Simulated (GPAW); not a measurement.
# YPO4 (I4_1/amd): one start, several treatments of the self-energy

Wanted: the gap of YPO4 (I4_1/amd) under several approximations, with cost.

Calculated with GPAW 26.7.0; LDA and many-body steps on it, plane waves.

The database entry behind the starting cell differs from later determinations by our own check (impure mineral, about 0.2 % long), so it need not match the best structure at ambient conditions.

## 1. The structure

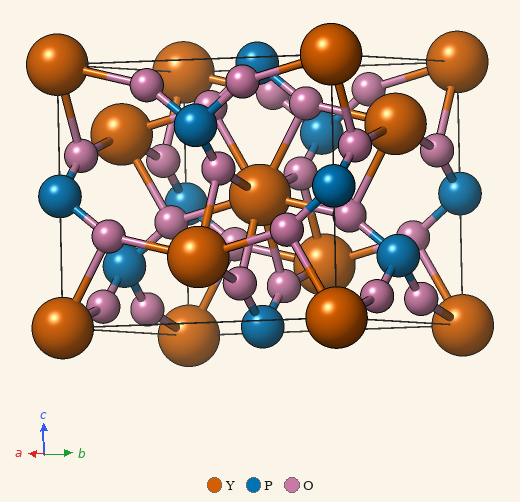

The cell as given, slightly off an axis (yttrium orange, phosphorus blue, oxygen pink). This picture shows the conventional cell, with its axes. Some periodic images of atoms are drawn too.

Coordinates:

```cif
data_structure
_symmetry_space_group_name_H-M 'P 1'
_symmetry_Int_Tables_number 1
_cell_length_a 5.7316
_cell_length_b 5.7316
_cell_length_c 5.7316
_cell_angle_alpha 106.051
_cell_angle_beta 106.051
_cell_angle_gamma 116.553
_cell_volume 143.27
loop_
_atom_site_label
_atom_site_type_symbol
_atom_site_fract_x
_atom_site_fract_y
_atom_site_fract_z
_atom_site_occupancy
Y1 Y 0.75000 0.25000 0.50000 1
Y2 Y 0.00000 0.00000 0.00000 1
P3 P 0.50000 0.50000 0.00000 1
P4 P 0.25000 0.75000 0.50000 1
O5 O 0.16610 0.34080 0.82530 1
O6 O 0.09080 0.76550 0.67470 1
O7 O 0.51550 0.34080 0.17470 1
O8 O 0.09080 0.41610 0.32530 1
O9 O 0.58390 0.90920 0.67470 1
O10 O 0.65920 0.83390 0.17470 1
O11 O 0.23450 0.90920 0.32530 1
O12 O 0.65920 0.48450 0.82530 1
```

The cell and positions come from the Crystallography Open Database and are kept as given unless a step says otherwise.

## 2. Empty states on the mesh, 4×4×4 mesh, 180 bands

This step: GPAW 26.7.0; DFT, LDA, plane waves, PAW.

The sums over transitions need many empty states on a uniform mesh; this step solves for them.

Contents of run.py:

```python
import json
import numpy as np
from gpaw.mpi import world
from gpaw import GPAW

calc = GPAW('gs.gpw').fixed_density(kpts={'size': (4, 4, 4), 'gamma': True},
    nbands=210,
    convergence={'bands': 180},
    txt='nscf.txt')
calc.write('full.gpw', mode='all')
res = {}
kpts = calc.get_ibz_k_points()
res['kpts'] = kpts
res['eigenvalues'] = [calc.get_eigenvalues(kpt=k) for k in range(len(kpts))]
res['n_electrons'] = calc.get_number_of_electrons()

if world.rank == 0:
    with open('result.json', 'w') as f:
        json.dump(res, f, default=lambda x: x.tolist())
```

Launch:

```
$ mpirun -n 4 gpaw python run.py
```

Numbers of over 12 decimals in the logs are rounded to 6 here.

What it wrote:

```text
Diagonalizing LCAO Hamiltonian
Converting LCAO to pw mode
convergence criteria:
- Maximum integral of absolute [eigenst]ate change: 4e-08 eV^2 / valence electron
maximum number of iterations: 100

SCF iterations
|iter     |     time |      energy | eigst |  dens |
|iter:   1|  |             | +3.81 |       |
|iter:   2|  |             | +2.60 |       |
|iter:   3|  |             | +1.47 |       |
[...]
|iter:  12|  |             | -6.97 |       |
|iter:  13|  |             | -7.32 |       |
|iter:  14|  |             | -7.94c|       |
SCF steps: 14
  __  _  _
 | _ |_)|_||  |
 |__||  | ||/\| - 26.7.0

Input parameters:
  mode=PW(ecut=600.0),
  convergence={'bands': 180},
  gpts=array([35, 35, 35]),
  kpts=MonkhorstPack(size=(4, 4, 4), gamma=True),
  maxiter=100,
  nbands=210,
  occupations=Occupations(name='fermi-dirac', width=0.001, fixmagmom=False),
  parallel={},
  xc=XC(name='LDA')
# Writing to full.gpw (mode='all')
  [... matrices ...]

timing:  # [seconds]
  Total: 0.112  # ━━━━━━━━━━━━━━━━━━━━━━━━━━━━━━━━━━━━━━━━━━━━━━━━━━━━━━━━━━━
```

Run time: 2.3 min. Hardware: 4 MPI ranks of Arm Neoverse V2, shared host; peak memory 1.5 GiB; 9.3 min of CPU time.

Numbers from this step:

```
gap                                                           : 5.826 eV
k of the valence top                                          : 0, 0, 0
k of the conduction bottom                                    : 0.25, -0.25, 0
least direct gap                                              : 6.013 eV
k points computed                                             : 13
lowest point of the top converged band, above the valence top : 49.67 eV
```

On this mesh the gap is 5.826 eV.

## 3. G0W0, Godby-Needs plasmon pole

Now the one-shot GW correction: screening in the RPA, then the self-energy of the levels asked for.

This step: G0W0 with a vertex from the rALDA kernel on LDA, plane waves, PAW.

Contents of run.py:

```python
import json
import numpy as np
from gpaw.mpi import world
from gpaw.response.g0w0 import G0W0

gw = G0W0('full.gpw',
    filename='gw',
    kpts=[0, 1],
    bands=(38, 42),
    ecut=65,
    nbands=170,
    integrate_gamma='WS',
    ppa=True,
    xc='rALDA',
    fxc_mode=None,
    fxc_modes=['GWP', 'GWS', 'GWG'],
    do_GW_too=True)
gw.calculate()
res = {mode: {k: v for k, v in r.items() if k != 'sigma_eskwn'}
       for mode, r in gw.all_results.items()}

if world.rank == 0:
    with open('result.json', 'w') as f:
        json.dump(res, f, default=lambda x: x.tolist())
```

Launch:

```
$ mpirun -n 4 gpaw python run.py
```

What it wrote:

```text
Using integrator: PointIntegrator
FrequencyGridDescriptor(from 0.000+0.000j to 0.000+27.211j eV, 2 points)
Nonperiodic BCs:  [False False False]
Using integrator: PointIntegrator
FrequencyGridDescriptor(from 0.000+0.000j to 0.000+27.211j eV, 2 points)
Nonperiodic BCs:  [False False False]
  ___  _ _ _
 |   || | | |
 | | || | | |
 |__ ||_____|
 |___|

BZ k-points: Symmetries present (total): 8

  [... matrices ...]
64 k-points: 4 x 4 x 4 Monkhorst-Pack grid + [1/8,1/8,1/8]
13 k-points in the irreducible part of the Brillouin zone
       k-points in crystal coordinates                weights
   0:     0.00000000    0.00000000    0.00000000          1/64
   1:     0.25000000   -0.25000000    0.00000000          4/64
   2:     0.25000000   -0.25000000    0.25000000          4/64
   3:     0.25000000    0.00000000    0.00000000          8/64
   4:     0.25000000    0.25000000   -0.25000000          2/64
   5:     0.25000000    0.25000000    0.25000000          2/64
   6:     0.50000000    0.00000000    0.25000000          8/64
   7:     0.50000000    0.00000000    0.50000000          4/64
   8:     0.50000000    0.25000000    0.25000000         16/64
   9:     0.50000000    0.25000000    0.50000000          8/64
          ...
  12:     0.50000000    0.50000000    0.50000000          1/64

Distributing spins, k-points and bands (1 x 2 x 4) over 4 processes
Number of blocks: 1

Quasi particle states:
k-points (IBZ indices): [0, 1]
Band range: (38, 42)
  [... matrices ...]
Computational parameters:
Plane wave cut-off: 65 eV
Number of bands: 170
Coulomb cutoff: None
Broadening: 0.1 eV

fxc modes: GW, GWG, GWP, GWS
Kernel: rALDA
Using Godby-Needs plasmon-pole approximation:
  Fitting energy: i*E0, E0 = 1.000 Hartree
Summing all q:

Calculating screened Coulomb potential
No Coulomb truncation
FrequencyGridDescriptor(from 0.000+0.000j to 0.000+27.211j eV, 2 points)
Removing empty qpoint cache files...

Calculating chi0 body with:
    Ground state adapter containing:
    Number of spins: 1
    Number of kpoints: 64
    Number of irreducible kpoints: 13
    Number of completely occupied states: 40
    Number of partially occupied states: 40
    Occupied states memory: 26.168823 M / cpu

    Linear response parametrization:
    q_c: [0.0, 0.0, 0.0]
    Number of frequency points: 2
    Planewave cutoff: 65.0
    Number of bands: 170
    Number of planewaves: 167
    Broadening (eta): 1e-06
    comm.size: 4
    kncomm.size: 4
    blockcomm.size: 1

    Memory estimate of potentially large arrays:
        chi0_wGG: 0.851105 M / cpu
Integrating chi0 body.

Symmetries of q_c:
    Direct symmetries (Uq -> q): 8
    Indirect symmetries (TUq -> q): 8
In total 16 allowed symmetries.

  [... matrices ...]
13 groups of equivalent kpoints. 79.6875% reduction.

Integral kind: response function
Integrating chi0 head and wings.

Symmetries of q_c:
    Direct symmetries (Uq -> q): 8
    Indirect symmetries (TUq -> q): 8
In total 16 allowed symmetries.

  [... matrices ...]
13 groups of equivalent kpoints. 79.6875% reduction.

Integral kind: response function wings
Calculating rALDA kernel at 65.0 eV cutoff
q point 0 complete
q point 1 complete
q point 2 complete
q point 3 complete
q point 4 complete
q point 5 complete
[...]
q point 10 complete
q point 11 complete
q point 12 complete

Calculating chi0 body with:
[... the further q-points ...]

Results:
f:      Occupation numbers
eps:     KS-eigenvalues [eV]
vxc:     KS vxc [eV]
exx:     Exact exchange [eV]
sigma:   Self-energies [eV]
dsigma:  Self-energy derivatives
Z:       Renormalization factors
qp:      QP-energies [eV]

k-point 0 (0): (0.000, 0.000, 0.000)                GWP
band       f     eps     vxc     exx   sigma  dsigma       Z      qp
                                                                  GWP
  38   1.000   3.620 -20.502 -26.101   4.874  -0.255   0.797   3.043
  39   1.000   4.130 -21.081 -26.549   4.880  -0.254   0.798   3.661
  40   0.000  10.159 -15.196  -9.591  -3.679  -0.175   0.851  11.799
  41   0.000  10.174 -15.553  -9.196  -3.665  -0.183   0.845  12.450
                                                                  GWS
  38   1.000   3.620 -20.502 -26.101   4.499  -0.220   0.819   2.719
  39   1.000   4.130 -21.081 -26.549   4.478  -0.219   0.820   3.318
[...]
GWG
[...]
GW
[...]
k-point 1 (1): (0.250, -0.250, 0.000)                GWP
band       f     eps     vxc     exx   sigma  dsigma       Z      qp
                                                                  GWP
[...]
GWS
[...]
GWG
[...]
GW
[...]
39   1.000   3.943 -20.756 -26.249   4.613  -0.235   0.810   3.230
  40   0.000   9.956 -14.905  -8.620  -3.627  -0.169   0.855  12.229
  41   0.000  10.529 -15.498  -9.005  -3.778  -0.170   0.854  12.848
```

The job ended after 18 min (4 MPI ranks; peak memory 12 GiB; 73 min of CPU time).

Numbers from this step:

* gap with the vertex in the polarisability: 8.139 eV
* gap with the vertex in the self-energy: 8.873 eV
* gap with the vertex in both: 8.600 eV
* G0W0 gap on the points computed: 8.443 eV
* least direct G0W0 gap on the computed points: 8.443 eV
* Z at the valence top: 0.8095
* Z at the conduction bottom: 0.8576
* starting gap on the mesh: 5.826 eV
* k of the valence top: 0, 0, 0
* k of the conduction bottom: 0, 0, 0

The gap on the mesh goes from 5.83 eV to 8.44 eV, a correction of +2.62 eV.

## 4. G0W0 with rALDA vertex

run.py, as its differences from that of step 3:

```diff
@@ -9,4 +9,4 @@
     bands=(38, 42),
-    ecut=65,
-    nbands=170,
+    ecut=39,
+    nbands=79,
     integrate_gamma='WS',
@@ -14,5 +14,3 @@
     xc='rALDA',
-    fxc_mode=None,
-    fxc_modes=['GWP', 'GWS', 'GWG'],
-    do_GW_too=True)
+    fxc_mode='GWG')
 gw.calculate()
```

Launch:

```
$ mpirun -n 4 gpaw python run.py
```

What it wrote:

```text
Using integrator: PointIntegrator
FrequencyGridDescriptor(from 0.000+0.000j to 0.000+27.211j eV, 2 points)
Nonperiodic BCs:  [False False False]
Using integrator: PointIntegrator
FrequencyGridDescriptor(from 0.000+0.000j to 0.000+27.211j eV, 2 points)
Nonperiodic BCs:  [False False False]
  ___  _ _ _
 |   || | | |
 | | || | | |
 |__ ||_____|
 |___|

BZ k-points: Symmetries present (total): 8

  [... matrices ...]
64 k-points: 4 x 4 x 4 Monkhorst-Pack grid + [1/8,1/8,1/8]
13 k-points in the irreducible part of the Brillouin zone
       k-points in crystal coordinates                weights
   0:     0.00000000    0.00000000    0.00000000          1/64
   1:     0.25000000   -0.25000000    0.00000000          4/64
   2:     0.25000000   -0.25000000    0.25000000          4/64
[...]
9:     0.50000000    0.25000000    0.50000000          8/64
          ...
  12:     0.50000000    0.50000000    0.50000000          1/64

Distributing spins, k-points and bands (1 x 2 x 4) over 4 processes
Number of blocks: 1

Quasi particle states:
k-points (IBZ indices): [0, 1]
Band range: (38, 42)
  [... matrices ...]
Computational parameters:
Plane wave cut-off: 39 eV
Number of bands: 79
Coulomb cutoff: None
Broadening: 0.1 eV

fxc modes: GWG
Kernel: rALDA
Using Godby-Needs plasmon-pole approximation:
  Fitting energy: i*E0, E0 = 1.000 Hartree
Summing all q:

Calculating screened Coulomb potential
No Coulomb truncation
FrequencyGridDescriptor(from 0.000+0.000j to 0.000+27.211j eV, 2 points)
Removing empty qpoint cache files...

Calculating chi0 body with:
    Ground state adapter containing:
    Number of spins: 1
    Number of kpoints: 64
    Number of irreducible kpoints: 13
    Number of completely occupied states: 40
    Number of partially occupied states: 40
    Occupied states memory: 26.168823 M / cpu

    Linear response parametrization:
    q_c: [0.0, 0.0, 0.0]
    Number of frequency points: 2
    Planewave cutoff: 39.0
    Number of bands: 79
    Number of planewaves: 71
    Broadening (eta): 1e-06
    comm.size: 4
    kncomm.size: 4
    blockcomm.size: 1

    Memory estimate of potentially large arrays:
        chi0_wGG: 0.153839 M / cpu
Integrating chi0 body.

Symmetries of q_c:
    Direct symmetries (Uq -> q): 8
    Indirect symmetries (TUq -> q): 8
In total 16 allowed symmetries.

  [... matrices ...]
13 groups of equivalent kpoints. 79.6875% reduction.

Integral kind: response function
Integrating chi0 head and wings.

Symmetries of q_c:
    Direct symmetries (Uq -> q): 8
    Indirect symmetries (TUq -> q): 8
In total 16 allowed symmetries.

  [... matrices ...]
13 groups of equivalent kpoints. 79.6875% reduction.

Integral kind: response function wings
Calculating rALDA kernel at 39.0 eV cutoff
q point 0 complete
q point 1 complete
q point 2 complete
[...]
q point 11 complete
q point 12 complete

Calculating chi0 body with:
[... the further q-points ...]

Results:
f:      Occupation numbers
eps:     KS-eigenvalues [eV]
vxc:     KS vxc [eV]
exx:     Exact exchange [eV]
sigma:   Self-energies [eV]
dsigma:  Self-energy derivatives
Z:       Renormalization factors
qp:      QP-energies [eV]

k-point 0 (0): (0.000, 0.000, 0.000)                GWG
band       f     eps     vxc     exx   sigma  dsigma       Z      qp
                                                                  GWG
  38   1.000   3.620 -20.502 -26.101   4.476  -0.233   0.811   2.710
  39   1.000   4.130 -21.081 -26.549   4.442  -0.230   0.813   3.295
  40   0.000  10.159 -15.196  -9.591  -2.862  -0.152   0.868  12.541
[...]
k-point 1 (1): (0.250, -0.250, 0.000)                GWG
band       f     eps     vxc     exx   sigma  dsigma       Z      qp
                                                                  GWG
[...]
40   0.000   9.956 -14.905  -8.620  -2.926  -0.158   0.864  12.857
  41   0.000  10.529 -15.498  -9.005  -3.042  -0.159   0.862  13.505
```

Run time: 4.5 min. Hardware: 4 MPI ranks; peak memory 6.2 GiB.

This step gave:

| Item | Value |
| --- | --- |
| quasiparticle gap on the points computed | 9.246 eV |
| least direct quasiparticle gap on the computed points | 9.246 eV |
| Z at the valence top | 0.8130 |
| Z at the conduction bottom | 0.8680 |
| starting gap on the mesh | 5.826 eV |
| k of the valence top | 0, 0, 0 |
| k of the conduction bottom | 0, 0, 0 |

Against G0W0 in GPAW (4×4×4 mesh, 170 bands, screening to 65 eV, Godby-Needs plasmon pole), the gap moves by +0.802 eV.

## 5. The runs together

Times are wall times on 4 MPI ranks of Arm Neoverse V2, shared host, good to a factor of about two.

```csv
run,mesh,bands,screening cutoff (eV),DFT gap (eV),gap on the mesh (eV),direct (eV),time
"G0W0, Godby-Needs plasmon pole",4×4×4,170,65,5.826,8.443,8.443,18 min
G0W0 with rALDA vertex,4×4×4,79,39,5.826,9.246,9.246,4.5 min
```

## 6. What came out

```
G0W0, Godby-Needs plasmon pole : 8.443 eV
G0W0 with rALDA vertex         : 9.246 eV
known limits                   : not at the basis limit; no spin-orbit coupling
```

What this shows: G0W0 with rALDA vertex: +0.802 eV against G0W0, Godby-Needs plasmon pole, at other bands or cutoff, so not like for like. With the rALDA kernel as a vertex the gap is 8.14 eV (in the polarisability), 8.87 eV (in the self-energy) and 8.60 eV (in both), against 8.44 eV without. Bands and cutoff are finite, so the gap is not at the basis limit. The miss can reach some tenths of an eV and take either sign; the mesh is an error of its own. These stock PAW sets were not made for GW. In the G0W0 runs levels were corrected at 2 k points alone, so a gap called «on the mesh» is the least over those, and an edge elsewhere would be missed. Mesh or cutoff lie under what a gap needs, so these runs test behaviour and cost; their gaps are not to be quoted. The many-body steps are scalar-relativistic: spin-orbit coupling is not in them.

[Paths, hosts, dates, memory and timing lines, banners, echoed tables and standing remarks are left out of the program output.]

[Logs are printed without paths, hosts, clocks, repeated set-up lines and the standing remarks that a program may print on its own settings, such as how far it seeks lower states.]

[Runs of the session that timed out or met a known fault of the program may be left out.]

[Hosts, paths, dates, database ids (printed as entryN), source tags and the programs' standing remarks are cut or masked in the printed files.]
